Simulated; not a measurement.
# P on the Al site in Al₂O₃: how the atoms around it move

P on the Al site in Al₂O₃, a crystal with space group R3̄c: charge state +1, in a supercell of 80 atoms whose total spin moment was set to 1 μB. The atoms were relaxed with PBEsol.

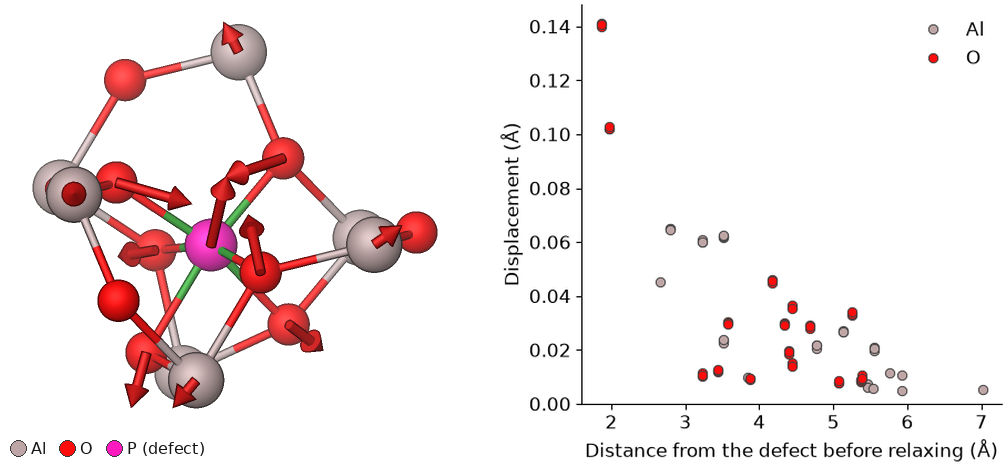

Left: the surroundings of the defect before relaxing, with arrows 9 times as long as the displacements. Right: how far each other atom moves.

The nearest neighbours of the P atom are six O. Some of them move toward it and others away: O from 1.86–1.97 Å to 1.67–2.18 Å. P itself leaves the site's centre by 0.16 Å. The largest displacement of another atom is 0.14 Å; beyond 4.8 Å, half the shortest distance between a defect and its periodic image, no atom moves by more than 0.04 Å.

Measured cost: 3.2 min on 4 threads of Arm Neoverse V1, shared host (relaxation of atoms, PBEsol, spin-polarised, Al31PO48, 80 atoms, charge +1, k-mesh 1×1×1, cutoff 420 eV).
